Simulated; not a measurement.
# Single-point calculation, with input and output: HfAu₂

System: HfAu₂ (3 atoms in the cell).
Method: DFT PBEsol, scalar-relativistic, plane waves, PAW, no spin polarisation.

The structure derives from a Materials Project entry. Figures and captions count atoms from 1; the log counts them from 0 in places.

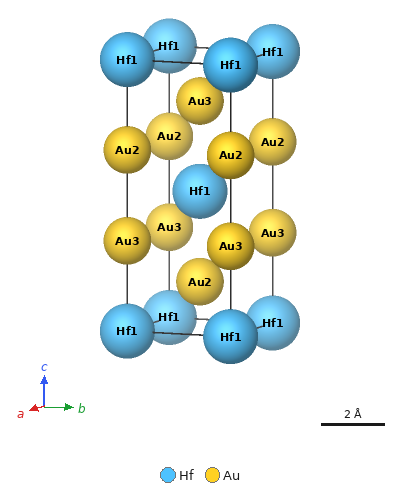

The structure (spheres-only view of the cell 2 times as large as that of the calculation, set on its symmetry axes, seen slightly off an axis; atoms are numbered from 1 in the order of the input).

Input:
```yaml
crystal:
  lattice:
    - [0.0, -3.5457103042, 0.0]
    - [3.5457103042, 0.0, 0.0]
    - [-1.7728551521, 1.7728551521, 4.3562978591]
  atoms:
    - { symbol: Hf, position: [0.0, 0.0, 0.0] }
    - { symbol: Au, position: [0.66735012, 0.66735012, 0.33470024] }
    - { symbol: Au, position: [0.33264988, 0.33264988, 0.66529976] }
basis:
  ecutwfc: 420
  fft_grid_basis: typed
kpoints:
  mp_grid: { grid: [10, 10, 10] }
hamiltonian:
  xc: pbesol
  pseudopotentials: { kind: paw }
scf:
  occupations: { method: gaussian, width: 0.05 }
output:
  forces: true
  stress: true
  eigenvalues: true
  bader: true
  write_density: true
  volumetric_format: npy
```

Hardware: 1 thread of Arm Neoverse N1, 98 GiB of memory available, shared host.

Launched with:
```bash
dft run input.yaml --threads 1 --pin off --max-ram 2560MiB --backend cpu --events-out ev --progress --plain --runs-dir out
```

The program's output:
```
Engine: dft, aarch64-unknown-linux-gnu
Pseudopotentials: kind: paw
Pseudopotential: Hf, paw, valence charge 26, recommended cutoff 420 eV (normal), Hf.paw
Pseudopotential: Au, paw, valence charge 19, recommended cutoff 420 eV (normal), Au.paw
Functional definition: PBEsol
  exchange = pbesol_x
  correlation = pbesol_c
Crystal: 3 atoms, lattice volume = 54.768 Å³
Basis set: ecut = 420 eV, 1079 PW (Γ), exchange–correlation on 48×48×72 points (8 copies of the dense FFT grid, shifted against one another)
Bands: 39, of which v1, the nominal top of the filled ones, is band 32 counted from 1 (31 counted from 0)
Symmetry: 16 space group operations
Space group: I4/mmm (ITA 139), of the structure as read, at distance tolerance 3.8e-5 Å
k-points: 102 of 1000
Non-local potential: Hf, projectors of the file, l = 0: 3, l = 1: 2, l = 2: 2, l = 3: 3
Non-local potential: Au, projectors of the file, l = 0: 3, l = 1: 2, l = 2: 2, l = 3: 1
PAW form: soft (Blöchl's): semilocal exchange-correlation on the pseudo side does not see the compensation charge
PAW frozen core: Hf, regenerated for the run's functional, and the local potential with it (the file was generated under x = pbe(κ = 0.804, μ = 0.2195149727645171), c = pbe(β = 0.06672455060314922))
PAW frozen core: Au, regenerated for the run's functional, and the local potential with it (the file was generated under x = pbe(κ = 0.804, μ = 0.2195149727645171), c = pbe(β = 0.06672455060314922))
PAW one-centre angular grid: Hf, 590 points (default); XC on 64 Gauss nodes
PAW one-centre angular grid: Au, 590 points (default); XC on 64 Gauss nodes
Initial density: superposition of atomic densities (neutral atoms: chi_scale 0, normalization atom), corrected by the library's trained network
Initial wavefunctions: pseudopotential atomic-orbital guess
Functional: x = pbesol(κ = 0.804, μ = 0.12345679012345678), c = pbesol(β = 0.046)
SCF iter   1: F=—  HF=-41614.051426 eV  |F-HF|=—  |Δ(HF+E_count)|=         —  Δρ=7.10e-3  dr2=3.67e-2  ethr=1.77e-3  ⟨swp⟩=5.7  Hψ=12991  notcnv=0  defer=21
preconditioner: auto → Kerker (q_TF=auto, 2.800 Å⁻¹)  [metal: Δε(μ)=0.005 eV  Ē_g=14.530 eV  σ=0.050 eV  W_gap=0.06  n_scr=22 (ndim 8)  ℏωp=34.0 eV  f_vac=0.000  D(μ)=2.33/eV (n_scr^D=14)]
SCF iter   2: F=—  HF=-41614.047054 eV  |F-HF|=—  |Δ(HF+E_count)|=   4.37e-3  Δρ=3.53e-3  dr2=9.03e-3  ethr=5.73e-5  ⟨swp⟩=1.2  Hψ=4818  notcnv=0  defer=25
SCF iter   3: F=—  HF=-41614.045590 eV  |F-HF|=—  |Δ(HF+E_count)|=   1.46e-3  Δρ=1.09e-3  dr2=1.05e-3  ethr=1.41e-5  ⟨swp⟩=1.8  Hψ=3975  notcnv=0  defer=25
SCF iter   4: F=—  HF=-41614.045388 eV  |F-HF|=—  |Δ(HF+E_count)|=   2.02e-4  Δρ=2.51e-4  dr2=3.66e-5  ethr=1.64e-6  ⟨swp⟩=2.1  Hψ=5615  notcnv=0  defer=25
SCF iter   5: F=—  HF=-41614.045400 eV  |F-HF|=—  |Δ(HF+E_count)|=   1.20e-5  Δρ=1.49e-4  dr2=1.12e-5  ethr=5.71e-8  ⟨swp⟩=2.5  Hψ=6974  notcnv=0  defer=25
SCF iter   6: F=—  HF=-41614.045376 eV  |F-HF|=—  |Δ(HF+E_count)|=   2.48e-5  Δρ=4.38e-5  dr2=1.34e-6  ethr=1.76e-8  ⟨swp⟩=2.6  Hψ=6995  notcnv=0  defer=25
SCF iter   7: F=-41614.045375 eV  HF=-41614.045375 eV  |F-HF|=4.33e-8  |Δ(HF+E_count)|=   1.70e-7  Δρ=1.13e-5  dr2=7.77e-8  ethr=1.56e-10  ⟨swp⟩=7.6  Hψ=18283  notcnv=0
SCF 1 converged in 7 iterations: F = -41614.045375 eV  dr2 = 7.77e-8
  greatest PAW one-centre occupation: 1.001 electrons in one spin orbital (limit 2), on the Au atom at site 2 (counted from 0), in its partial waves of l = 0
```

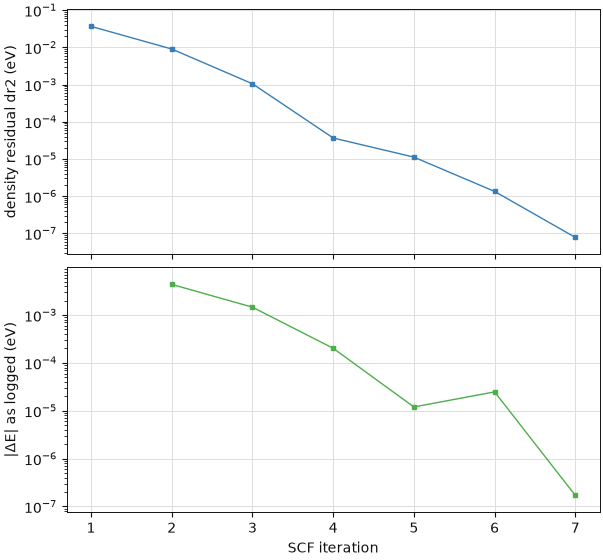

Convergence of the self-consistent field: density residual dr2 and size of the energy change against the SCF iteration. The residual falls at every step.

```
SCF converged after 7 iterations
Free energy (F): -41614.045375 eV
Harris-Foulkes:  -41614.045375 eV  (|F-HF|=4.33e-8)
Internal energy: -41614.042744 eV  (E = F + TS)
E sigma→0 (E₀):  -41614.044060 eV
Entropy (-TS):   -0.002631 eV (-0.877 meV/atom)
Fermi energy:    21.769140 eV
--- Per-component energies (eV) ---
  E_band       = -364.289139
  E_kinetic    = 1630.056960
  E_local      = -8355.453109  (includes V_loc(G=0)·N_el)
  E_nonlocal   = -1090.074611
  E_hartree    = 3784.777240
  E_xc         = -752.508493
  E_vxc        = -817.419468  (∫ρ·V_xc dr)
  E_paw        = -25934.308574  (= ΣΔE_a)
  E_vpaw       = 699.061397  (= ΣTr[D̂ρ^β])
  E_aug_tail   = 0.002802  (compensation charges beyond the density's cutoff)
  E_ewald      = -10898.405009
  E_core_change = 1.870050  (= ΣΔE_core)
  E_smearing   = -0.002631  (= −TS)
  E_closure    = -0.000000  (closes the sum)
  Σ components = -41614.045375   (vs F -41614.045375, Δ=0.00e0)
--- Forces (eV/Å), atoms counted from 1 ---
  atom   1  Hf    -0.00000000     0.00000000     0.00000000
  atom   2  Au     0.00000000    -0.00000000     0.02220737
  atom   3  Au     0.00000000     0.00000000    -0.02220737
  max |Σ_I F_I| component: 9.86e-31 eV/Å
--- Stress (GPa, compression-positive) ---
       -2.603003       0.000000       0.000000
        0.000000      -2.603003       0.000000
        0.000000       0.000000      -3.038347
  P = ⅓ Tr σ = -2.7481 GPa (-27.481 kbar)
--- Band table (eV; the first three rows and the last of 102) ---
  k-point 0: bands = ["-85.0852", "-85.0760", "-41.2491", "-36.5501", "-36.4597", "-36.4410", "-36.4410", "-36.3738", "-36.3738", "-9.9030", "-9.8344", "-9.8344", "8.7781", "8.7781", "8.7789", "8.7846", "8.7890", "8.8006", "8.8006", "11.6478", "15.0662", "15.6460", "15.6467", "15.8753", "16.2277", "16.4537", "16.4537", "16.6078", "16.6078", "17.8329", "19.4755", "21.8714", "22.1641", "22.1641", "23.1933", "24.7206", "27.9775", "30.8697", "31.2705"]
  k-point 1: bands = ["-85.0851", "-85.0761", "-41.2492", "-36.5479", "-36.4617", "-36.4415", "-36.4415", "-36.3734", "-36.3734", "-9.9041", "-9.8343", "-9.8343", "8.7781", "8.7781", "8.7792", "8.7847", "8.7887", "8.8005", "8.8005", "11.7627", "14.9830", "15.4291", "15.6713", "15.9643", "16.2958", "16.2958", "16.3374", "16.7604", "16.7604", "17.7940", "19.1859", "21.8569", "22.2496", "22.2496", "23.5959", "24.7358", "27.7300", "30.2383", "30.2383"]
  k-point 2: bands = ["-85.0847", "-85.0765", "-41.2495", "-36.5415", "-36.4677", "-36.4426", "-36.4426", "-36.3722", "-36.3722", "-9.9071", "-9.8338", "-9.8338", "8.7779", "8.7779", "8.7800", "8.7851", "8.7881", "8.8002", "8.8002", "12.0974", "14.8108", "15.0656", "15.7400", "15.9340", "16.1111", "16.1111", "16.5802", "16.9243", "16.9243", "17.6883", "18.6541", "21.8173", "22.5208", "22.5208", "24.3016", "24.7750", "27.4957", "28.8250", "28.8250"]
  k-point 101: bands = ["-85.0812", "-85.0796", "-41.2406", "-36.5293", "-36.4782", "-36.4609", "-36.4594", "-36.3704", "-36.3689", "-9.9612", "-9.9605", "-9.8812", "8.7787", "8.7787", "8.7835", "8.7942", "8.7949", "8.7954", "8.7997", "14.3680", "14.7845", "15.3655", "15.4846", "16.2071", "16.3655", "16.4742", "17.3139", "17.4153", "17.4969", "18.0888", "19.3716", "19.6116", "21.6689", "23.9644", "24.7099", "24.7141", "25.5794", "26.1953", "27.3492"]
--- Bader charges: 3 sites ---
  site symbol  charge [e]  shift [e]
     0     Hf      1.7256     0.0003
     1     Au     -0.8628     0.0001
     2     Au     -0.8628     0.0001
  estimated error of the sums over rays = 2.7e-4 e
```

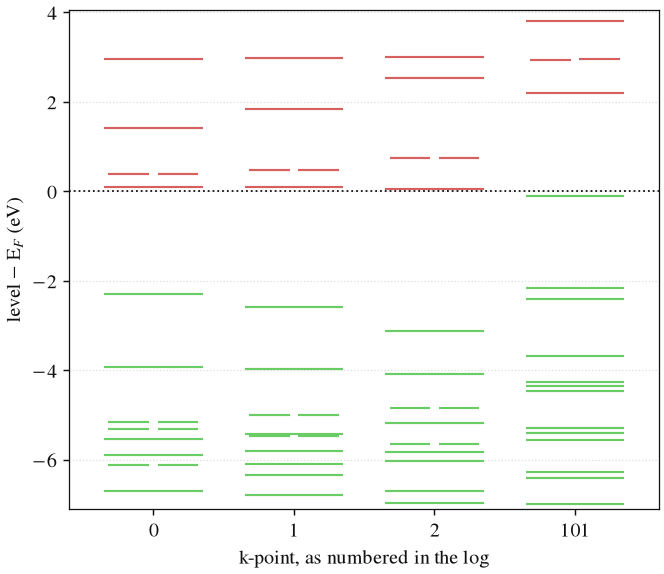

Kohn–Sham levels near the Fermi level (dotted) at the few k-points that the log prints; levels within 0.02 eV of each other stand side by side. The system is metallic on the full mesh.

Key numbers:

- outcome: converged
- space group (tolerance 0.01 Å): I4/mmm (139)
- electrons treated: 64
- free energy: −41614.0454 eV
- Fermi energy: 21.769 eV
- gap on the k-point mesh: none (metallic)
- pressure: −2.75 GPa
- largest force (length of the vector): 0.022 eV/Å
- wall time: 43 s
- peak memory: 0.43 GiB

Spin–orbit coupling is left out, which matters for Au and Hf.
